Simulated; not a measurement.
**CH5NOSi: one molecule under many settings**

How do the results and run time of CH5NOSi respond when the settings are drawn wide?

Computed with an electronic-structure code, Gaussian basis. Level: the settings change from run to run.

## Step 1: The relaxed structure

The geometry comes from an earlier relaxation with PBE0-D4 in a triple-zeta def2 set; it is a stationary point, not always the lowest conformer.

SMILES `O=CN[SiH3]`, 9 atoms, charge 0, spin multiplicity 1.

Atoms are counted from 1 here; the program's logs count them from 0.

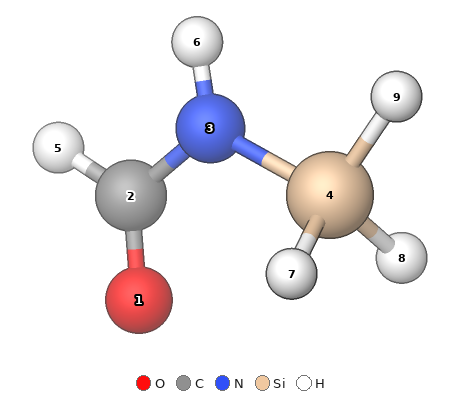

The structure; oxygen red, carbon grey, nitrogen blue, silicon light orange, hydrogen white; atoms are numbered from 1 in the order of the file.

## Step 2: B97/def2-SVPD

The input, in.yaml:

```yaml
crystal:
  periodic: [false, false, false]
  atoms:
    - {symbol: O, position_ang: [0.374706, -0.120303, -1.938641]}
    - {symbol: C, position_ang: [0.765390, 0.654892, -1.096243]}
    - {symbol: N, position_ang: [0.394299, 0.566186, 0.205350]}
    - {symbol: Si, position_ang: [-0.697657, -0.724280, 0.694811]}
    - {symbol: H, position_ang: [1.451866, 1.489598, -1.328086]}
    - {symbol: H, position_ang: [0.765338, 1.252378, 0.842760]}
    - {symbol: H, position_ang: [-1.999785, -0.604572, 0.002169]}
    - {symbol: H, position_ang: [-0.090853, -2.050974, 0.447287]}
    - {symbol: H, position_ang: [-0.874804, -0.509124, 2.153492]}
basis:
  gaussian: {orbitals: def2-SVPD}
hamiltonian: {xc: {name: B97}}
```

The run is started by

```
$ dft run in.yaml --threads 2 --pin off --events-out ev --progress --plain --max-ram 4352MiB
```

The program printed:

```text
Functional definition: B97
  name "B97"
  cite "Becke, J. Chem. Phys. 107, 8554 (1997) doi:10.1063/1.475007"
  parameter cx = 0.1943
  parameter cx0 = 0.8094
  parameter cx1 = 0.5073
  parameter cx2 = 0.7481
  parameter css0 = 0.1737
  parameter css1 = 2.3487
  parameter css2 = -2.4868
  parameter cos0 = 0.9454
  parameter cos1 = 0.7471
  parameter cos2 = -4.5961
  exchange = spin_sum(e_x_unif_s*poly(b97_u_x, cx0, cx1, cx2)) + cx*exact_x
  correlation = spin_sum(e_c_pw_same_spin*poly(b97_u_same, css0, css1, css2))
      + integral(e_c_pw_opposite_spin*poly(b97_u_opposite, cos0, cos1, cos2))
1086 factors; their error is unknown
mean field evaluation 1: about -12519.7080 eV, gradient 5.5e1 eV
mean field evaluation 2: about -12503.8193 eV, gradient 1.0e2 eV
mean field evaluation 4: about -12525.4510 eV, gradient 8.3e0 eV
mean field evaluation 8: about -12525.6169 eV, gradient 2.5e-1 eV
mean field -12525.61703800 eV, -460.3079359782 hartree, gradient 5.1e-5 eV, S^2 0.000000; 0 other end points of the search recorded, 0 dependent functions left out
reference -12525.61706805 eV, -460.3079370828 hartree; 20, 20 occupied and 107, 107 virtual orbitals, 1086 factors
Total energy: -12525.61706805 eV, -460.3079370828 hartree
```

It took 3.8 s on 2 threads of Arm Neoverse V2, shared host.

## Step 3: HF/def2-SVPD

This run has unrestricted orbitals, atoms shaken by 0.03 Å.

The input, in.yaml:

```yaml
crystal:
  periodic: [false, false, false]
  atoms:
    - {symbol: O, position_ang: [0.391578, -0.131362, -1.965063]}
    - {symbol: C, position_ang: [0.761342, 0.655758, -1.107360]}
    - {symbol: N, position_ang: [0.402870, 0.554381, 0.179281]}
    - {symbol: Si, position_ang: [-0.729792, -0.687256, 0.680538]}
    - {symbol: H, position_ang: [1.437117, 1.466582, -1.308662]}
    - {symbol: H, position_ang: [0.730343, 1.255475, 0.817876]}
    - {symbol: H, position_ang: [-2.060603, -0.614179, 0.020278]}
    - {symbol: H, position_ang: [-0.030717, -2.062815, 0.467881]}
    - {symbol: H, position_ang: [-0.896141, -0.555719, 2.144494]}
basis:
  gaussian: {orbitals: def2-SVPD}
magnetization: {spin_polarized: true, initial_magnetization: 0}
hamiltonian: {xc: {name: HF}}
```

The command is unchanged.

The program printed:

```text
Functional definition: HF
  name "HF"
  cite "Fock, Z. Phys. 61, 126 (1930) doi:10.1007/BF01340294"
  parent pbe
  exchange = exact_x
  correlation = 0
1257 factors; their error is unknown
mean field evaluation 1: about -12481.7331 eV, gradient 2.8e1 eV
mean field evaluation 2: about -12483.9515 eV, gradient 2.0e1 eV
mean field evaluation 4: about -12485.3529 eV, gradient 1.2e0 eV
mean field evaluation 8: about -12485.3630 eV, gradient 1.4e-1 eV
mean field -12485.73658389 eV, -458.8423563216 hartree, gradient 1.0e-5 eV, S^2 0.000000; 0 other end points of the search recorded, 0 dependent functions left out
reference -12485.73658389 eV, -458.8423563216 hartree; 20, 20 occupied and 107, 107 virtual orbitals, 1257 factors
Total energy: -12485.73658389 eV, -458.8423563216 hartree
```

Wall time 1.2 s (2 threads of Arm Neoverse V2, shared host); peak memory 0.31 GiB.

⟨S²⟩ 0.000.

## Step 4: SPW92/def2-SVP

The input, in.yaml:

```yaml
crystal:
  periodic: [false, false, false]
  atoms:
    - {symbol: O, position_ang: [0.374706, -0.120303, -1.938641]}
    - {symbol: C, position_ang: [0.765390, 0.654892, -1.096243]}
    - {symbol: N, position_ang: [0.394299, 0.566186, 0.205350]}
    - {symbol: Si, position_ang: [-0.697657, -0.724280, 0.694811]}
    - {symbol: H, position_ang: [1.451866, 1.489598, -1.328086]}
    - {symbol: H, position_ang: [0.765338, 1.252378, 0.842760]}
    - {symbol: H, position_ang: [-1.999785, -0.604572, 0.002169]}
    - {symbol: H, position_ang: [-0.090853, -2.050974, 0.447287]}
    - {symbol: H, position_ang: [-0.874804, -0.509124, 2.153492]}
basis:
  gaussian: {orbitals: def2-SVP}
hamiltonian: {xc: {name: SPW92}}
```

Launched as before.

The program printed:

```text
Functional definition: SPW92
  name "SPW92"
  cite "Dirac, Proc. Camb. Phil. Soc. 26, 376 (1930) doi:10.1017/S0305004100016108"
  cite "Slater, Phys. Rev. 81, 385 (1951) doi:10.1103/PhysRev.81.385"
  cite "Perdew & Wang, Phys. Rev. B 45, 13244 (1992) doi:10.1103/PhysRevB.45.13244"
  exchange = slater_x
  correlation = pw_c
959 factors; their error is unknown
mean field evaluation 1: about -12451.6693 eV, gradient 6.0e1 eV
mean field evaluation 2: about -12425.7817 eV, gradient 1.2e2 eV
mean field evaluation 4: about -12458.4658 eV, gradient 1.6e1 eV
mean field evaluation 8: about -12458.9567 eV, gradient 2.4e-1 eV
mean field evaluation 16: about -12458.8950 eV, gradient 1.1e-4 eV
mean field -12458.89504986 eV, -457.8559481401 hartree, gradient 1.0e-5 eV, S^2 0.000000; 0 other end points of the search recorded, 0 dependent functions left out
reference -12458.89507856 eV, -457.8559491948 hartree; 20, 20 occupied and 65, 65 virtual orbitals, 959 factors
Total energy: -12458.89507856 eV, -457.8559491948 hartree
```

It took 0.55 s on 2 threads of Arm Neoverse V2, shared host.

## Step 5: PBE/def2-SVP

This run has multiplicity 3, atoms shaken by 0.15 Å, D4 dispersion, high accuracy.

The input, in.yaml:

```yaml
crystal:
  periodic: [false, false, false]
  atoms:
    - {symbol: O, position_ang: [0.593381, -0.177812, -2.044120]}
    - {symbol: C, position_ang: [0.906692, 0.566596, -1.026340]}
    - {symbol: N, position_ang: [0.368685, 0.475038, 0.174966]}
    - {symbol: Si, position_ang: [-0.334760, -0.780767, 0.752352]}
    - {symbol: H, position_ang: [1.118279, 1.516912, -1.172977]}
    - {symbol: H, position_ang: [0.572506, 1.196567, 0.807035]}
    - {symbol: H, position_ang: [-1.912434, -0.625685, 0.221887]}
    - {symbol: H, position_ang: [-0.068840, -2.120336, 0.561081]}
    - {symbol: H, position_ang: [-0.633001, -0.570723, 2.302193]}
basis:
  gaussian: {orbitals: def2-SVP}
magnetization: {spin_polarized: true, initial_magnetization: 2}
hamiltonian: {xc: {name: PBE}, dispersion: d4}
accuracy: high
output: {forces: true}
```

Same command.

The program printed:

```text
Functional definition: PBE
  name "PBE"
  cite "Perdew, Burke & Ernzerhof, Phys. Rev. Lett. 77, 3865 (1996) doi:10.1103/PhysRevLett.77.3865"
  parent pbe
  parameter kappa = 0.804
  parameter beta = 0.06672455060314922
  exchange = pbe_x(kappa = kappa, mu = beta*pi^2/3)
  correlation = pbe_c(beta = beta)
1969 factors; integrals over basis functions are off by at most 3.7e-9 eV
mean field evaluation 1: about -12496.8541 eV, gradient 5.2e1 eV
mean field evaluation 2: about -12171.4630 eV, gradient 1.8e2 eV
mean field evaluation 4: about -12498.3825 eV, gradient 5.3e1 eV
mean field evaluation 8: about -12511.5980 eV, gradient 2.9e0 eV
mean field evaluation 16: about -12511.6413 eV, gradient 7.6e-3 eV
mean field evaluation 32: about -12504.5675 eV, gradient 2.4e1 eV
mean field -12511.64133162 eV, -459.7943382418 hartree, gradient 8.3e-8 eV, S^2 2.003592; 6 other end points of the search recorded, 0 dependent functions left out
the calculation of the forces begins
reference -12511.64133476 eV, -459.7943383575 hartree; 21, 19 occupied and 64, 66 virtual orbitals, 1969 factors
Total energy: -12511.80638789 eV, -459.8004039481 hartree
Atom 0 at     0.593381    -0.177812    -2.044120 Å, force    -0.813525    -0.924394    -1.256677 eV/Å
Atom 1 at     0.906692     0.566596    -1.026340 Å, force     1.932007    -2.844036    -1.396460 eV/Å
Atom 2 at     0.368685     0.475038     0.174966 Å, force     1.516006     3.009384     0.319579 eV/Å
Atom 3 at    -0.334760    -0.780767     0.752352 Å, force    -7.492824    -3.488695     4.860506 eV/Å
Atom 4 at     1.118279     1.516912    -1.172977 Å, force     1.559525     5.619110    -2.136004 eV/Å
Atom 5 at     0.572506     1.196567     0.807035 Å, force     0.536996     1.658975     1.109385 eV/Å
Atom 6 at    -1.912434    -0.625685     0.221887 Å, force     1.129625    -0.441412     0.245884 eV/Å
Atom 7 at    -0.068840    -2.120336     0.561081 Å, force     1.114833    -2.507640    -0.675538 eV/Å
Atom 8 at    -0.633001    -0.570723     2.302193 Å, force     0.517357    -0.081291    -1.070676 eV/Å
Dipole moment:     0.211344     0.369402     0.331983 e Å
```

Wall time 11 s (2 threads of Arm Neoverse V2, shared host); peak memory 0.3 GiB.

Largest force 9.588 eV/Å, dipole 2.59 D, ⟨S²⟩ 2.004.

## Step 6: PBE-QIDH/ANO-RCC-VTZP

Options: unrestricted orbitals, atoms shaken by 0.03 Å.

The input, in.yaml:

```yaml
crystal:
  periodic: [false, false, false]
  atoms:
    - {symbol: O, position_ang: [0.402476, -0.076062, -1.990000]}
    - {symbol: C, position_ang: [0.803847, 0.668063, -1.146545]}
    - {symbol: N, position_ang: [0.458899, 0.600295, 0.179532]}
    - {symbol: Si, position_ang: [-0.662130, -0.691972, 0.700177]}
    - {symbol: H, position_ang: [1.391912, 1.511743, -1.304082]}
    - {symbol: H, position_ang: [0.783372, 1.189770, 0.853206]}
    - {symbol: H, position_ang: [-1.973831, -0.630951, -0.035040]}
    - {symbol: H, position_ang: [-0.091228, -1.998219, 0.465360]}
    - {symbol: H, position_ang: [-0.865476, -0.499424, 2.108482]}
basis:
  gaussian: {orbitals: ANO-RCC-VTZP}
magnetization: {spin_polarized: true, initial_magnetization: 0}
hamiltonian: {xc: {name: PBE-QIDH}}
```

Launched as before.

The program printed:

```text
Functional definition: PBE-QIDH
  name "PBE-QIDH"
  cite "Brémond, Sancho-García, Pérez-Jiménez & Adamo, J. Chem. Phys. 141, 031101 (2014) doi:10.1063/1.4890314"
  cite "Perdew, Burke & Ernzerhof, Phys. Rev. Lett. 77, 3865 (1996) doi:10.1103/PhysRevLett.77.3865"
  parameter a = 3^(-1/3)
  parameter c = 1/3
  exchange = (1 - a)*pbe_x + a*exact_x
  correlation = (1 - c)*pbe_c + c*(mp2_os + mp2_ss)
1128 factors; integrals over basis functions are off by at most 1.1e-3 eV
mean field evaluation 1: about -12532.4750 eV, gradient 3.1e1 eV
mean field evaluation 2: about -12532.5641 eV, gradient 3.1e1 eV
mean field evaluation 4: about -12536.0605 eV, gradient 3.5e0 eV
mean field evaluation 8: about -12536.1182 eV, gradient 2.6e-1 eV
mean field evaluation 16: about -12536.1188 eV, gradient 8.8e-5 eV
mean field -12536.11883457 eV, -460.6938698840 hartree, gradient 4.1e-6 eV, S^2 0.000000; 0 other end points of the search recorded, 0 dependent functions left out
8 core orbitals not correlated: weight in the atoms' cores, before any rotation towards them, 1.000 or more for the frozen orbitals, at most 0.000 for the correlated occupied ones
reference -12536.11885139 eV, -460.6938705020 hartree; 12, 12 occupied and 174, 174 virtual orbitals, 1128 factors
second order -22.29793014 eV of doubles, -0.00000000 eV of singles
Total energy: -12543.55149477 eV, -460.9670151083 hartree
Relativity: scalar
```

It took 14 s on 2 threads of Arm Neoverse V2, shared host; peak memory 0.57 GiB.

⟨S²⟩ 0.000.

[end of part 1 of 2]
